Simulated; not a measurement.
**Single-point calculation of CAlCl₂N**

The run: single-point calculation of CAlCl₂N (AlCl2(CN)). Method and program: RKS revPBE0/STO-3G.

The geometry comes from this level: r2SCAN-D4/def2-SVP. Figures and captions count atoms from 1; the log counts them from 0 in places.

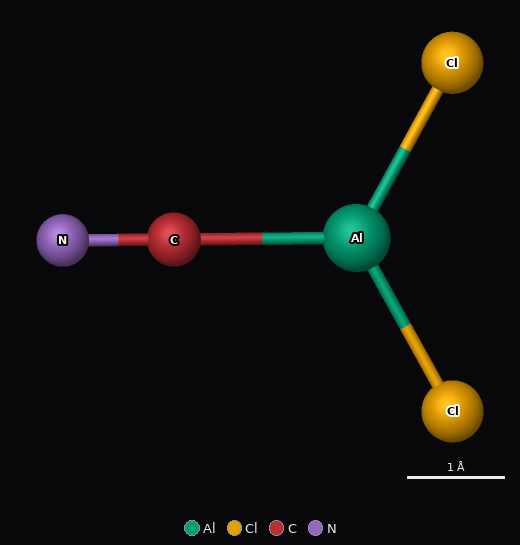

The structure as given in the input (ball-and-stick view, seen on its broad side). Sticks mark near contacts. Bond lengths as drawn: Al–C 1.92 Å, Al–Cl 2.08 Å and C–N 1.17 Å.

## Input
```yaml
crystal:
  periodic: [false, false, false]
  atoms:
    - {symbol: Al, position_ang: [0.298199, 0.517922, 0.006887]}
    - {symbol: Cl, position_ang: [2.373734, 0.484741, 0.056473]}
    - {symbol: Cl, position_ang: [-0.773712, 2.296029, -0.020149]}
    - {symbol: C, position_ang: [-0.657983, -1.144161, -0.014707]}
    - {symbol: N, position_ang: [-1.240239, -2.154521, -0.028505]}
basis:
  gaussian: {orbitals: STO-3G}
hamiltonian: {xc: {name: revPBE0}, pseudopotentials: {relativity: none}}
scf: {omitted_lower_state_checks: [starts]}
output: {forces: true}
```

Command:
```bash
dft run in.yaml --threads 4 --pin off --events-out ev --progress --plain --max-ram 3916MiB
```

## Output
```
Functional definition: revPBE0
  name "revPBE0"
  cite "Zhang & Yang, Phys. Rev. Lett. 80, 890 (1998) doi:10.1103/PhysRevLett.80.890"
  cite "Adamo & Barone, J. Chem. Phys. 110, 6158 (1999) doi:10.1063/1.478522"
  cite "Perdew, Burke & Ernzerhof, Phys. Rev. Lett. 77, 3865 (1996) doi:10.1103/PhysRevLett.77.3865"
  parameter a = 0.25
  parameter kappa = 1.245
  parameter beta = 0.06672455060314922
  exchange = (1 - a)*pbe_x(kappa = kappa, mu = beta*pi^2/3) + a*exact_x
  correlation = pbe_c(beta = beta)
these checks for a lower state are left out or cut short: starts
422 factors; integrals over basis functions are off by at most 4.8e-5 eV
mean field evaluation 1: about -33779.3871 eV, gradient 3.9e1 eV
mean field evaluation 2: about -33768.9062 eV, gradient 7.6e1 eV
mean field evaluation 4: about -33784.5771 eV, gradient 1.3e0 eV
mean field evaluation 8: about -33784.5433 eV, gradient 9.1e-4 eV
mean field -33784.54328768 eV, -1241.5590658363 hartree, gradient 3.9e-5 eV, S^2 0.000000; 0 other end points of the search recorded, 0 dependent functions left out
the calculation of the forces begins
reference -33784.54330306 eV, -1241.5590664017 hartree; 30, 30 occupied and 7, 7 virtual orbitals, 422 factors
Total energy: -33784.54330306 eV, -1241.5590664017 hartree
Atom 0 at     0.298199     0.517922     0.006887 Å, force    -0.411769    -0.717014    -0.008882 eV/Å
Atom 1 at     2.373734     0.484741     0.056473 Å, force    -0.349416     0.061740    -0.008396 eV/Å
Atom 2 at    -0.773712     2.296029    -0.020149 Å, force     0.228954    -0.270983     0.005684 eV/Å
Atom 3 at    -0.657983    -1.144161    -0.014707 Å, force     2.478305     4.305147     0.057013 eV/Å
Atom 4 at    -1.240239    -2.154521    -0.028505 Å, force    -1.946074    -3.378891    -0.045420 eV/Å
Dipole moment:     0.084147     0.145784     0.002079 e Å
Checks for a lower state left out: starts
```

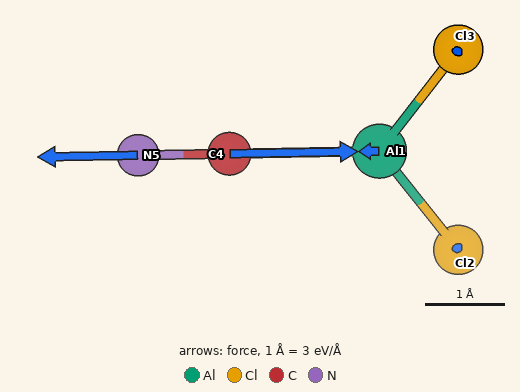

Forces on the atoms as blue arrows (ball-and-stick view, seen at a tilt; atoms are numbered from 1 in the order of the input). The largest act on C4 (4.97 eV/Å); N5 (3.90 eV/Å). The geometry is not a stationary point of this energy.

## Results in brief

```json
{"quantity": "outcome", "value": "converged"}
{"quantity": "total energy", "value": "−33784.5433 eV"}
{"quantity": "SCF solution under orbital rotations", "value": "stable"}
{"quantity": "largest force (length of the vector)", "value": "4.968 eV/Å"}
{"quantity": "dipole moment", "value": "0.81 D"}
{"quantity": "hardware", "value": "4 threads of Arm Neoverse V1, 95 GiB of memory available, shared host"}
{"quantity": "peak memory", "value": "0.37 GiB"}
```

The run behind this (5 atoms in its input) needed 0.4 s of wall time on 4 threads of Arm Neoverse V1. The machine was shared with other jobs. The program was a development build.
